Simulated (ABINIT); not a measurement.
# NiO2 (P-3m1): G0W0 in ABINIT against the bands in the screening, part 2 of 2

Aim: move the bands in the screening of a G0W0 run on NiO2 (P-3m1) over a wide range.

ABINIT 10.8.3; LDA and many-body steps on it, plane waves. Known limits of the many-body steps: not at the basis limit; no spin polarisation; d states lean on the start; coarse k mesh.

So far. Step 3 (23 bands): The gap on the mesh goes from 1.12 eV to 2.06 eV, a correction of +0.94 eV. Step 5 (27 bands): Against the run before, the gap moves by +0.018 eV.

### Step 6. Screening, 3×3×2 mesh, 44 bands, screening to 106.1 eV

This step: RPA screening on LDA, plane waves, norm-conserving pseudopotentials.

Contents of run.abi:

```
acell 3*1.0 Angstrom
rprim 
  2.798781865034 -0.000000000008 0.000000000000
  -1.399390932510 2.423816194775 0.000000000000
  0.000000000000 0.000000000000 4.618273000000
ntypat 2
znucl 28 8
natom 3
typat 1 2 2
xred 
  0.000000000000 0.000000000000 0.500000000000
  0.666666666667 0.333333333333 0.706039000000
  0.333333333333 0.666666666667 0.293961000000
pp_dirpath "pseudos"
pseudos "Ni.upf, O.upf"
ecut 45
ngkpt 3 3 2
nshiftk 1
shiftk 0 0 0
kptopt 1
chksymbreak 0
istwfk *1
occopt 1
irdwfk 1
optdriver 3
nband 44
ecuteps 3.9
inclvkb 2
awtr 1
symchi 1
indata_prefix "in"
outdata_prefix "out"
tmpdata_prefix "tmp"
```

On the command line:

```bash
$ OMP_NUM_THREADS=1 mpirun -n 4 abinit run.abi > log
```

Output:

```text
.Version 10.8.3 of ABINIT. v10.8.2 released Aug 2026.

 Symmetries : space group P-3 m 1 (#164); Bravais hP (primitive hexag.)
[... echo of the input left out ...]
== DATASET  1 ==================================================================
-   mpi_nproc: 4, omp_nthreads: 1 (-1 if OMP is not activated)

--- !DatasetInfo
iteration_state: {dtset: 1, }
dimensions: {natom: 3, nkpt: 6, mband: 44, nsppol: 1, nspinor: 1, nspden: 1, mpw: 3078, }
cutoff_energies: {ecut:  45.0, pawecutdg:  -1.0, }
[...]
--------------------------------------------------------------------------------
[... chi0 elements left out ...]
 For q-point:  0.000010 0.000020 0.000030
  dielectric constant =   9.5048
  dielectric constant without local fields =  11.4195

  Average fulfillment of the sum rule on Im[epsilon] for q-point    1 :     32.21  [%]
[... wings left out ...]
  q-point number  2        q = ( 0.333333, 0.000000, 0.000000) [r.l.u.]
--------------------------------------------------------------------------------
[... chi0 elements left out ...]
  Average fulfillment of the sum rule on Im[epsilon] for q-point    2 :     39.20  [%]

 [... 4 further q-points ...]
```

The job ended after 4.2 s (4 MPI ranks of Arm Neoverse V2, shared host; peak memory 0.37 GiB; 16 s of CPU time).

Numbers from this step:

* ε∞ with local fields, on this mesh, along the program's q direction: 9.505
* the same without local fields: 11.42
* plasma frequency: 36.34 eV
* plane waves in the screening matrix: 85

### Step 7. 44 bands

This step: G0W0 on LDA, plane waves, norm-conserving pseudopotentials.

run.abi: that of step 6 with these lines changed.

```diff
@@ -24,8 +24,19 @@
 irdwfk 1
-optdriver 3
-nband 44
+optdriver 4
+nband 27
+gwcalctyp 0
+ecutsigx 45
+symsigma 1
+nkptgw 3
+kptgw 
+  0.0000000000 0.0000000000 0.5000000000
+  0.3333333333 0.0000000000 0.5000000000
+  0.0000000000 0.0000000000 0.0000000000
+bdgw 
+  13 17
+  14 17
+  14 17
 ecuteps 3.9
-inclvkb 2
-awtr 1
-symchi 1
+irdscr 1
+ppmodel 1
 indata_prefix "in"
```

Output:

```text
.Version 10.8.3 of ABINIT. v10.8.2 released Aug 2026.

 Symmetries : space group P-3 m 1 (#164); Bravais hP (primitive hexag.)
[... echo of the input left out ...]
== DATASET  1 ==================================================================
-   mpi_nproc: 4, omp_nthreads: 1 (-1 if OMP is not activated)

--- !DatasetInfo
iteration_state: {dtset: 1, }
dimensions: {natom: 3, nkpt: 6, mband: 27, nsppol: 1, nspinor: 1, nspden: 1, mpw: 3078, }
cutoff_energies: {ecut:  45.0, pawecutdg:  -1.0, }
[...]
Band     E0 <VxcDFT>   SigX SigC(E0)      Z dSigC/dE  Sig(E)    E-E0       E
[...]
16   5.048 -27.175 -23.374  -1.401   0.757  -0.322 -25.359   1.816   6.864
       17   5.048 -27.175 -23.374  -1.401   0.757  -0.322 -25.359   1.816   6.864

== END DATASET(S) ==============================================================
================================================================================

 -outvars: echo values of variables after computation  --------
           etotal      0.0000000000E+00
            nband          27
             nkpt           6
          spgroup         164
 [... the other variables as echoed above ...]

 Calculation completed.
```

It took 2.6 s on 4 MPI ranks; peak memory 0.1 GiB; 10 s of CPU time.

This step gave:

```yaml
g0w0_gap_on_the_points_computed: 2.126 eV
starting_gap_on_the_mesh: 1.123 eV
k_of_the_valence_top: 0, 0, 0.5
k_of_the_conduction_bottom: 0.3333, 0, 0.5
least_direct_g0w0_gap_on_the_computed_points: 2.603 eV
```

Against the run before, the gap moves by +0.049 eV.

### Step 8. Side by side

Times are wall times on 4 MPI ranks of Arm Neoverse V2, shared host, good to a factor of about two. A run's time includes the screening step that it read.

```csv
run,mesh,bands,screening cutoff (eV),DFT gap (eV),gap on the mesh (eV),direct (eV),ε∞ used,time
23 bands,3×3×2,27,106.1,1.123,2.059,2.559,9.28,5.3 s
27 bands,3×3×2,27,106.1,1.123,2.077,2.573,9.39,5.7 s
44 bands,3×3×2,27,106.1,1.123,2.126,2.603,9.50,6.8 s
```

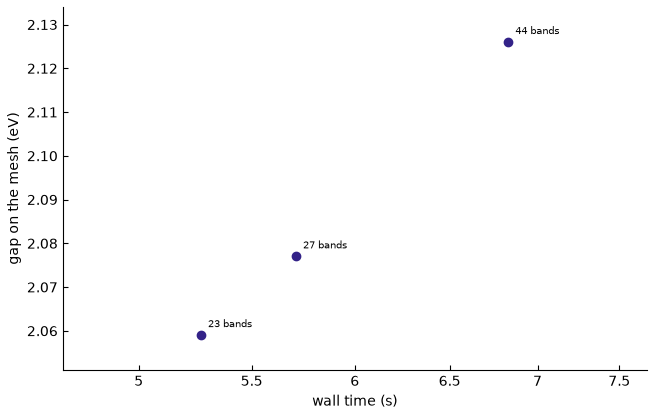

Result against wall time.

### Step 9. Summary of results

```json
{
  "23 bands": "2.059 eV",
  "27 bands": "2.077 eV",
  "44 bands": "2.126 eV",
  "known limits": "not at the basis limit; no spin polarisation; d states lean on the start; coarse k mesh"
}
```

**Reading.** The setting moved: bands in the screening. From 23 bands to 44 bands the gap moves by +0.07 eV. The last step still moves it by +0.049 eV. Bands and screening cutoff are coupled, so a series along one setting does not show full convergence. Bands and cutoff are finite, so the gap is not at the basis limit. The miss can reach some tenths of an eV and take either sign; the mesh is an error of its own. In the G0W0 runs levels were corrected at 3 k points alone, so a gap called «on the mesh» is the least over those, and an edge elsewhere would be missed. A denser mesh or path gives a starting gap of 0.88 eV: the GW mesh misses a band edge, so its gaps are not the fundamental one. The 3×3×2 mesh is coarse for this cell, which bears on the long-range parts of exchange and screening. The runs have no spin polarisation. For a closed low-spin shell that is the natural state; where a d or f shell is open it is a constraint, and the gap is then not the crystal's own. With d states at the gap, one-shot GW leans hard on its start.

[Paths, hosts, dates, memory and timing lines, banners, echoed tables and standing remarks are left out of the program output.]

[Logs are printed without paths, hosts, clocks, repeated set-up lines and the standing remarks that a program may print on its own settings, such as how far it seeks lower states.]

[Runs of the session that timed out or met a known fault of the program may be left out.]

[Hosts, paths, dates, database ids (printed as entryN), source tags and the programs' standing remarks are cut or masked in the printed files.]

[G0W0 gaps are taken among the corrected bands and points alone; a level outside them can change the order at an edge.]

[Where the unnamed code stands beside ABINIT at settings called matched, ABINIT's density can come from a denser mesh and the files from another edition; pairs whose starting gaps differed by over 0.03 eV were left out, so agreement reads better than it is.]
